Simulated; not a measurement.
Single-point calculation, with input and output: CH9BOSi

CH9BOSi, computed with RKS PBE0-D4/def2-TZVPP.

The geometry is the reactant side of a reaction. The reaction was set up to form B1–O6 and C2–H5 and to break B1–C2 and H5–O6 (atoms counted from 1 in the order of the input); sticks are drawn by distance alone. The geometry comes from this level: PBE0-D4/def2-TZVP.

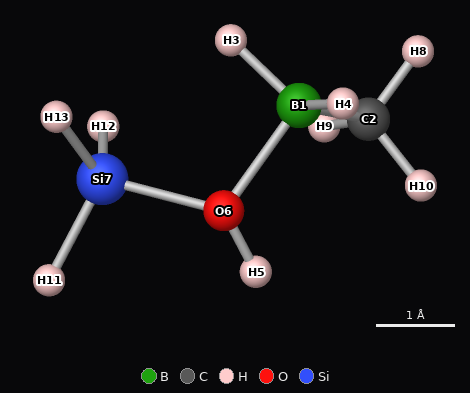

Figure 1. The input geometry (ball-and-stick view, seen at a tilt; atoms are numbered from 1 in the order of the input).

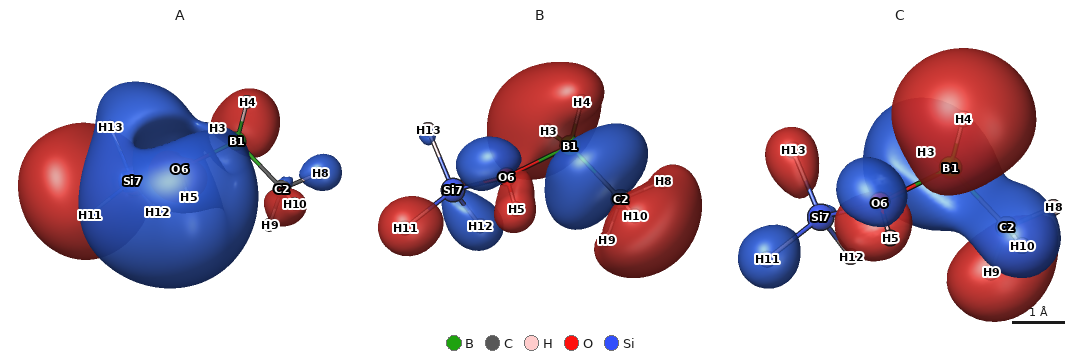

Figure 2. Three frontier orbitals at ±0.06 Å⁻³ᐟ² (red and blue are the two phases). B is the HOMO−1 (−8.28 eV). It lies mainly on C2 (35 %), B1 (30 %) and H3 (15 %). C is the HOMO (−7.82 eV). It lies mainly on B1 (30 %), H4 (30 %), H3 (15 %) and C2 (10 %). A is the LUMO (−0.58 eV). By Hirshfeld shares it lies mainly on Si7 (45 %), H5 (15 %) and O6 (10 %). The HOMO–LUMO gap is 7.24 eV between the orbital energies.

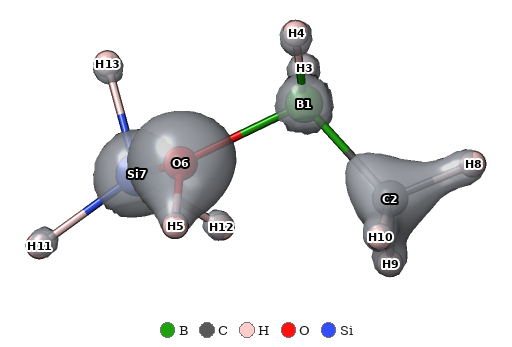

Figure 3. Isosurface of the total electron density at 1.5 e/Å³ (grey), seen at a tilt. At this value the surface falls into nine separate pieces. It is pinched off along the C–B (1.59 Å), B–O (1.68 Å) and Si–O (1.70 Å) contacts. On the grid the lowest density along these lines, outside the cores, is 1.2 e/Å³ (C–B, 1.59 Å), 0.55 e/Å³ (B–O, 1.68 Å), 0.86 e/Å³ (Si–O, 1.70 Å) and 2.4 e/Å³ (O–H, 0.96 Å).

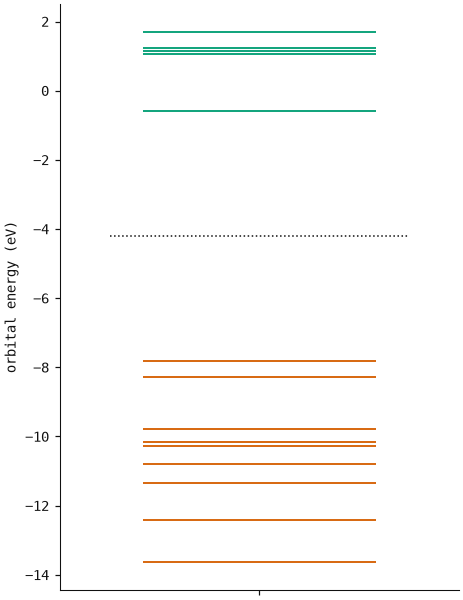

Figure 4. Orbital energies near the frontier; the dotted line parts filled from empty levels, and levels within 0.02 eV of each other stand side by side. Highest filled −7.82 eV, lowest empty −0.58 eV, 7.24 eV apart.

The input that produced these results follows, with the program's output.

**Input**
```yaml
crystal:
  periodic: [false, false, false]
  atoms:
    - {symbol: B, position_ang: [-0.350608, -0.605102, 0.773918]}
    - {symbol: C, position_ang: [-1.119629, 0.722548, 1.196786]}
    - {symbol: H, position_ang: [-0.834640, -1.209371, -0.174539]}
    - {symbol: H, position_ang: [0.009848, -1.337761, 1.661321]}
    - {symbol: H, position_ang: [1.428907, 0.707595, 0.402991]}
    - {symbol: O, position_ang: [1.080459, -0.114479, 0.045887]}
    - {symbol: Si, position_ang: [0.941029, -0.304193, -1.635281]}
    - {symbol: H, position_ang: [-2.075658, 0.455383, 1.658940]}
    - {symbol: H, position_ang: [-1.355697, 1.386963, 0.357028]}
    - {symbol: H, position_ang: [-0.578094, 1.310490, 1.949160]}
    - {symbol: H, position_ang: [2.140090, 0.389516, -2.175935]}
    - {symbol: H, position_ang: [-0.283912, 0.346817, -2.142149]}
    - {symbol: H, position_ang: [0.998005, -1.748408, -1.918125]}
basis:
  gaussian: {orbitals: def2-TZVPP}
hamiltonian: {xc: pbe0, dispersion: d4}
output: {orbitals: {seedname: orbitals}}
```

Run as:
```bash
dft run in.yaml --threads 4 --pin off --events-out ev --progress --plain --max-ram 9574MiB
```

**Output**
```
Functional definition: PBE0
  name "PBE0"
  cite "Adamo & Barone, J. Chem. Phys. 110, 6158 (1999) doi:10.1063/1.478522"
  cite "Perdew, Burke & Ernzerhof, Phys. Rev. Lett. 77, 3865 (1996) doi:10.1103/PhysRevLett.77.3865"
  parent pbe
  parameter a = 0.25
  parameter kappa = 0.804
  parameter beta = 0.06672455060314922
  exchange = (1 - a)*pbe_x(kappa = kappa, mu = beta*pi^2/3) + a*exact_x
  correlation = pbe_c(beta = beta)
1322 factors; their error is unknown
mean field evaluation 1: about -11770.8655 eV, gradient 6.2e1 eV
mean field evaluation 2: about -11765.2987 eV, gradient 8.0e1 eV
mean field evaluation 4: about -11779.0385 eV, gradient 4.7e0 eV
mean field evaluation 8: about -11779.0871 eV, gradient 1.8e-2 eV
mean field evaluation 16: about -11779.1009 eV, gradient 4.5e-5 eV
mean field -11779.10087543 eV, -432.8739730107 hartree, gradient 4.5e-5 eV, S^2 0.000000; 0 other end points of the search recorded, 0 dependent functions left out
reference -11779.10091229 eV, -432.8739743651 hartree; 21, 21 occupied and 240, 240 virtual orbitals, 1322 factors
Total energy: -11779.29779592 eV, -432.8812097052 hartree
```

**Results in brief**

| quantity | value |
| --- | --- |
| outcome | converged |
| total energy | −11779.2978 eV |
| mean-field energy | −11779.1009 eV |
| dispersion energy | −0.1969 eV |
| SCF solution under orbital rotations | stable |
| HOMO | −7.82 eV |
| LUMO | −0.58 eV |
| hardware | 4 threads of Arm Neoverse N1, 23 GiB of memory available, shared host |
| wall time | 4.4 s (CPU time 16 s) |
| peak memory | 0.58 GiB |
